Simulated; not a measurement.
# Co: biaxial against axial strain, part 2 of 2

Aim: for Co, strain the cell in the xy plane and along z independently.

DFT PBEsol, scalar-relativistic, plane waves, PAW.

## (12) Point p = -0.050, q = -0.025

The input, input.yaml:

```yaml
crystal:
  lattice:
    - [2.3335979535, 0.0, 0.0]
    - [-1.1667989767, 2.0209551099, 0.0]
    - [0.0, 0.0, 3.8702343227]
  atoms:
    - { symbol: Co, position: [0.6666666667, 0.3333333333, 0.25], spin: 1.8 }
    - { symbol: Co, position: [0.3333333333, 0.6666666667, 0.75], spin: 1.8 }
basis:
  ecutwfc: 420
kpoints:
  mp_grid: { grid: [30, 30, 16] }
hamiltonian:
  xc: pbesol
scf:
  occupations: { method: gaussian, width: 0.15 }
output:
  forces: true
  stress: true
  eigenvalues: true
  populations: true
magnetization:
  spin_polarized: true
```

Launch:

```bash
$ dft run input.yaml --threads 2 --pin off --max-ram 5120MiB --backend cpu --events-out ev --progress --plain --runs-dir out
```

Output, cut to the lines that bear on the results:

```text
Warning: RAYON_NUM_THREADS=2 ignored (pool sized by the plan → 2); use --threads N
[...]
Pseudopotentials: kind: paw
Pseudopotential: Co, paw, valence charge 17, recommended cutoff 420 eV (normal), Co.paw
Functional definition: PBEsol
[...]
Crystal: 2 atoms, lattice volume = 18.252 Å³
Basis set: ecut = 420 eV, 361 PW (Γ), exchange–correlation on 32×32×54 points (8 copies of the dense FFT grid, shifted against one another)
Bands: 23, of which v1, the nominal top of the filled ones, is band 17 counted from 1 (16 counted from 0)
Symmetry: 24 space group operations
Space group: P63/mmc (ITA 194), of the structure as read, at distance tolerance 2.6e-5 Å
Magnetic group: BNS 194.263 (UNI 1493), of the structure as read, at distance tolerance 2.6e-5 Å
k-points: 819 of 14400
[...]
Starting moments: Σ|m| = 3.6 μB on 2 of 2 sites
[...]
Absolute magnetization: 3.1257 μB (∫|ρ↑−ρ↓|, with the PAW one-centre terms)
Spin contamination: 0.0311 ħ² per cell (⟨S²⟩ above its minimum at these occupations)
Per-site moments (μB) at R_I (Å): [(1.506690336523099, 0.9626091558067523), (1.5066903365230995, 0.9626091558067523)]
Free energy (F): -10185.688213 eV
[...]
E sigma→0 (E₀):  -10185.677606 eV
Entropy (-TS):   -0.021214 eV (-10.607 meV/atom)
Fermi energy:    22.727923 eV
[...]
--- Forces (eV/Å), atoms counted from 1 ---
  atom   1  Co     0.00000000    -0.00000000     0.00000000
  atom   2  Co    -0.00000000     0.00000000     0.00000000
[...]
--- Stress (GPa, compression-positive) ---
       47.226313      -0.000000       0.000000
        0.000000      47.226313       0.000000
        0.000000       0.000000      33.013918
  P = ⅓ Tr σ = 42.4888 GPa (424.888 kbar)
--- Band table (eV; the first three rows and the last of 1638) ---
[... band rows left out ...]
[...]
--- Löwdin populations: 2 sites ---
  site symbol       q [e]    m [muB]
     0     Co     16.7914     1.5036
     1     Co     16.7914     1.5036
  spilling = 0.012270 (of n_electrons = 34.000000)
```

It took 19 s on 2 threads of Intel Xeon 6975P-C (Granite Rapids), shared host; peak memory 0.81 GiB.

## (13) p = -0.050, q = 0.025

Changes to input.yaml since step 12:

```diff
@@ -4,3 +4,3 @@
     - [-1.1667989767, 2.0209551099, 0.0]
-    - [0.0, 0.0, 3.8702343227]
+    - [0.0, 0.0, 4.0687078777]
   atoms:
```

Launch:

```bash
$ dft run input.yaml --threads 2 --pin off --max-ram 5120MiB --backend cpu --events-out ev --progress --plain --runs-dir out
```

Output, cut to the lines that bear on the results:

```text
Warning: RAYON_NUM_THREADS=2 ignored (pool sized by the plan → 2); use --threads N
[...]
Pseudopotentials: kind: paw
Pseudopotential: Co, paw, valence charge 17, recommended cutoff 420 eV (normal), Co.paw
Functional definition: PBEsol
[...]
Crystal: 2 atoms, lattice volume = 19.188 Å³
Basis set: ecut = 420 eV, 373 PW (Γ), exchange–correlation on 32×32×60 points (8 copies of the dense FFT grid, shifted against one another)
Bands: 23, of which v1, the nominal top of the filled ones, is band 17 counted from 1 (16 counted from 0)
Symmetry: 24 space group operations
Space group: P63/mmc (ITA 194), of the structure as read, at distance tolerance 2.7e-5 Å
Magnetic group: BNS 194.263 (UNI 1493), of the structure as read, at distance tolerance 2.7e-5 Å
k-points: 819 of 14400
[...]
Starting moments: Σ|m| = 3.6 μB on 2 of 2 sites
[...]
Absolute magnetization: 3.2855 μB (∫|ρ↑−ρ↓|, with the PAW one-centre terms)
Spin contamination: 0.0355 ħ² per cell (⟨S²⟩ above its minimum at these occupations)
Per-site moments (μB) at R_I (Å): [(1.5830678870460422, 0.9626091558067523), (1.5830678870460424, 0.9626091558067523)]
Free energy (F): -10185.786264 eV
[...]
E sigma→0 (E₀):  -10185.775989 eV
Entropy (-TS):   -0.020550 eV (-10.275 meV/atom)
Fermi energy:    21.477791 eV
[...]
--- Forces (eV/Å), atoms counted from 1 ---
  atom   1  Co     0.00000000    -0.00000000     0.00000000
  atom   2  Co    -0.00000000     0.00000000     0.00000000
[...]
--- Stress (GPa, compression-positive) ---
       36.685694       0.000000       0.000000
        0.000000      36.685694       0.000000
        0.000000       0.000000       2.549229
  P = ⅓ Tr σ = 25.3069 GPa (253.069 kbar)
--- Band table (eV; the first three rows and the last of 1638) ---
[... band rows left out ...]
[...]
--- Löwdin populations: 2 sites ---
  site symbol       q [e]    m [muB]
     0     Co     16.7866     1.5809
     1     Co     16.7866     1.5809
  spilling = 0.012554 (of n_electrons = 34.000000)
```

Run time: 18 s. Hardware: 2 threads of Intel Xeon 6975P-C (Granite Rapids), shared host; peak memory 0.83 GiB.

## (14) Point p = -0.025, q = -0.050

Changes to input.yaml since step 13:

```diff
@@ -2,5 +2,5 @@
   lattice:
-    - [2.3335979535, 0.0, 0.0]
-    - [-1.1667989767, 2.0209551099, 0.0]
-    - [0.0, 0.0, 4.0687078777]
+    - [2.3950084259, 0.0, 0.0]
+    - [-1.197504213, 2.0741381391, 0.0]
+    - [0.0, 0.0, 3.7709975452]
   atoms:
```

Launch:

```bash
$ dft run input.yaml --threads 2 --pin off --max-ram 5120MiB --backend cpu --events-out ev --progress --plain --runs-dir out
```

Output, cut to the lines that bear on the results:

```text
[...]
the search or the solves at the SCF's close seem to have found levels that the self-consistency loop had missed (the run counts 1). By its estimate they hold under 1e-12 electrons; where the run keeps them, the occupations were computed again with them
SCF converged after 11 iterations
Magnetization: 2.9565 μB (18.4782 up, 15.5218 down)
Absolute magnetization: 3.1867 μB (∫|ρ↑−ρ↓|, with the PAW one-centre terms)
Spin contamination: 0.0349 ħ² per cell (⟨S²⟩ above its minimum at these occupations)
Per-site moments (μB) at R_I (Å): [(1.5317350890123154, 0.9645029279624578), (1.531735089012315, 0.9645029279624578)]
Free energy (F): -10185.801830 eV
[...]
E sigma→0 (E₀):  -10185.792755 eV
Entropy (-TS):   -0.018150 eV (-9.075 meV/atom)
Fermi energy:    22.024459 eV
[...]
--- Forces (eV/Å), atoms counted from 1 ---
  atom   1  Co     0.00000000    -0.00000000     0.00000000
  atom   2  Co    -0.00000000     0.00000000     0.00000000
[...]
--- Stress (GPa, compression-positive) ---
       28.032021      -0.000000       0.000000
        0.000000      28.032021       0.000000
        0.000000       0.000000      39.764479
  P = ⅓ Tr σ = 31.9428 GPa (319.428 kbar)
--- Band table (eV; the first three rows and the last of 1638) ---
  k-point 0 ↑: bands = ["-73.7631", "-73.6408", "-37.4181", "-36.9439", "-36.9439", "-36.8529", "-36.8529", "-36.8208", "12.0875", "16.1078", "19.2226", "19.2226", "19.3794", "19.6714", "19.6714", "19.9909", "19.9909", "21.5250", "21.5250", "22.1137", "30.1838", "44.5878", "48.2726"]
[...]
--- Löwdin populations: 2 sites ---
  site symbol       q [e]    m [muB]
     0     Co     16.7907     1.5265
     1     Co     16.7907     1.5265
  spilling = 0.012309 (of n_electrons = 34.000000)
```

Run time: 20 s. Hardware: 2 threads of Intel Xeon 6975P-C (Granite Rapids), shared host; peak memory 0.82 GiB.

## (15) p = -0.025, q = 0.000

Changes to input.yaml since step 14:

```diff
@@ -4,3 +4,3 @@
     - [-1.197504213, 2.0741381391, 0.0]
-    - [0.0, 0.0, 3.7709975452]
+    - [0.0, 0.0, 3.9694711002]
   atoms:
```

Launch:

```bash
$ dft run input.yaml --threads 2 --pin off --max-ram 5120MiB --backend cpu --events-out ev --progress --plain --runs-dir out
```

Output, cut to the lines that bear on the results:

```text
Warning: RAYON_NUM_THREADS=2 ignored (pool sized by the plan → 2); use --threads N
[...]
Pseudopotentials: kind: paw
Pseudopotential: Co, paw, valence charge 17, recommended cutoff 420 eV (normal), Co.paw
Functional definition: PBEsol
[...]
Crystal: 2 atoms, lattice volume = 19.719 Å³
Basis set: ecut = 420 eV, 379 PW (Γ), exchange–correlation on 36×36×54 points (8 copies of the dense FFT grid, shifted against one another)
Bands: 23, of which v1, the nominal top of the filled ones, is band 17 counted from 1 (16 counted from 0)
Symmetry: 24 space group operations
Space group: P63/mmc (ITA 194), of the structure as read, at distance tolerance 2.7e-5 Å
Magnetic group: BNS 194.263 (UNI 1493), of the structure as read, at distance tolerance 2.7e-5 Å
k-points: 819 of 14400
[...]
Starting moments: Σ|m| = 3.6 μB on 2 of 2 sites
[...]
Absolute magnetization: 3.3317 μB (∫|ρ↑−ρ↓|, with the PAW one-centre terms)
Spin contamination: 0.0395 ħ² per cell (⟨S²⟩ above its minimum at these occupations)
Per-site moments (μB) at R_I (Å): [(1.599681429007874, 0.98794097568204), (1.599681429007875, 0.98794097568204)]
Free energy (F): -10185.941060 eV
[...]
E sigma→0 (E₀):  -10185.931756 eV
Entropy (-TS):   -0.018609 eV (-9.304 meV/atom)
Fermi energy:    20.759354 eV
[...]
--- Forces (eV/Å), atoms counted from 1 ---
  atom   1  Co    -0.00000000     0.00000000     0.00000000
  atom   2  Co     0.00000000    -0.00000000     0.00000000
[...]
--- Stress (GPa, compression-positive) ---
       17.863060       0.000000       0.000000
        0.000000      17.863060       0.000000
        0.000000       0.000000       7.349077
  P = ⅓ Tr σ = 14.3584 GPa (143.584 kbar)
--- Band table (eV; the first three rows and the last of 1638) ---
[... band rows left out ...]
[...]
--- Löwdin populations: 2 sites ---
  site symbol       q [e]    m [muB]
     0     Co     16.7848     1.5948
     1     Co     16.7848     1.5948
  spilling = 0.012660 (of n_electrons = 34.000000)
```

Run time: 20 s. Hardware: 2 threads of Intel Xeon 6975P-C (Granite Rapids), shared host; peak memory 0.84 GiB.

## (16) At p = -0.025, q = 0.050

Changes to input.yaml since step 15:

```diff
@@ -4,3 +4,3 @@
     - [-1.197504213, 2.0741381391, 0.0]
-    - [0.0, 0.0, 3.9694711002]
+    - [0.0, 0.0, 4.1679446552]
   atoms:
```

Launch:

```bash
$ dft run input.yaml --threads 2 --pin off --max-ram 5120MiB --backend cpu --events-out ev --progress --plain --runs-dir out
```

Output, cut to the lines that bear on the results:

```text
[...]
SCF converged after 9 iterations
Magnetization: 3.1877 μB (18.5938 up, 15.4062 down)
Absolute magnetization: 3.4468 μB (∫|ρ↑−ρ↓|, with the PAW one-centre terms)
Spin contamination: 0.0438 ħ² per cell (⟨S²⟩ above its minimum at these occupations)
Per-site moments (μB) at R_I (Å): [(1.654318845888395, 0.98794097568204), (1.6543188458883946, 0.98794097568204)]
Free energy (F): -10185.914144 eV
[...]
E sigma→0 (E₀):  -10185.903562 eV
Entropy (-TS):   -0.021164 eV (-10.582 meV/atom)
Fermi energy:    19.636029 eV
[...]
--- Forces (eV/Å), atoms counted from 1 ---
  atom   1  Co     0.00000000    -0.00000000     0.00000000
  atom   2  Co    -0.00000000     0.00000000     0.00000000
[...]
--- Stress (GPa, compression-positive) ---
       10.726374       0.000000       0.000000
       -0.000000      10.726374      -0.000000
        0.000000      -0.000000     -14.515553
  P = ⅓ Tr σ = 2.3124 GPa (23.124 kbar)
--- Band table (eV; the first three rows and the last of 1638) ---
  k-point 0 ↑: bands = ["-76.1911", "-76.1395", "-39.7443", "-39.4223", "-39.3607", "-39.3607", "-39.3239", "-39.3239", "10.2250", "14.0559", "16.5153", "16.9731", "16.9731", "17.2320", "17.2320", "17.9038", "17.9038", "18.5281", "18.8209", "18.8209", "25.2421", "42.6708", "42.8966"]
[...]
--- Löwdin populations: 2 sites ---
  site symbol       q [e]    m [muB]
     0     Co     16.7804     1.6496
     1     Co     16.7804     1.6496
  spilling = 0.012918 (of n_electrons = 34.000000)
```

Wall time 19 s (2 threads of Intel Xeon 6975P-C (Granite Rapids), shared host); peak memory 0.86 GiB.

## (17) All points together

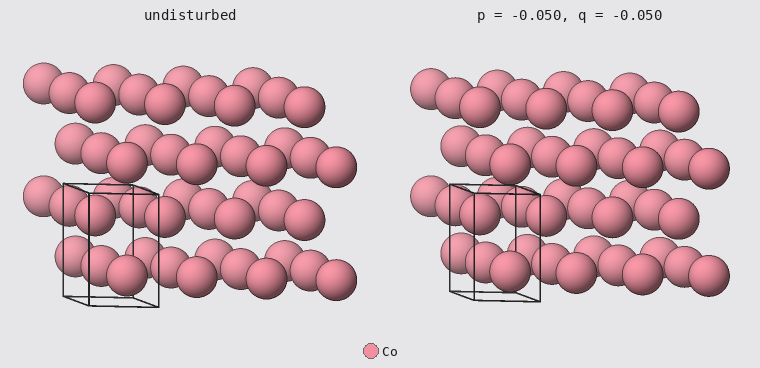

The undisturbed cell and the costliest point of the scan, at one scale, with neighbouring cells.

Energy above the undisturbed cell in meV/atom; points alike by symmetry are filled in, and a dash was not computed:

```csv
p \ q,-0.050,-0.025,0.000,0.025,0.050
-0.050,215.7,153.4,117.8,104.4,109.1
-0.025,96.6,–,27.0,–,40.5
0.000,43.1,–,0.0,–,33.0
0.025,–,–,–,–,–
0.050,79.5,–,82.9,–,148.4
```

Pressure in GPa:

| p \ q | -0.050 | -0.025 | 0.000 | 0.025 | 0.050 |
| --- | --- | --- | --- | --- | --- |
| -0.050 | 53.3 | 42.5 | 33.2 | 25.3 | 18.7 |
| -0.025 | 31.9 | – | 14.4 | – | 2.3 |
| 0.000 | 14.9 | – | 0.0 | – | -10.0 |
| 0.025 | – | – | – | – | – |
| 0.050 | -7.9 | – | -18.5 | – | -25.2 |

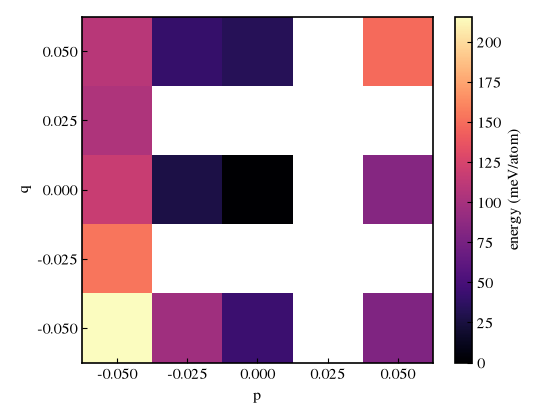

The energy map; blank cells were not computed.

## (18) What came out

The summary covers parts 1 to 2.

| quantity | value |
| --- | --- |
| highest point | 215.7 meV/atom at (p, q) = (-0.050, -0.050) |
| lowest point away from the origin | 27.0 meV/atom at (-0.025, 0.000) |

What this shows: The undisturbed cell is the lowest computed point. At |p| = |q| = 0.050, points where p and q have the same sign cost 182.1 meV/atom on average, those of opposite sign 94.3: stretching in the plane is cheaper with a contraction along z.
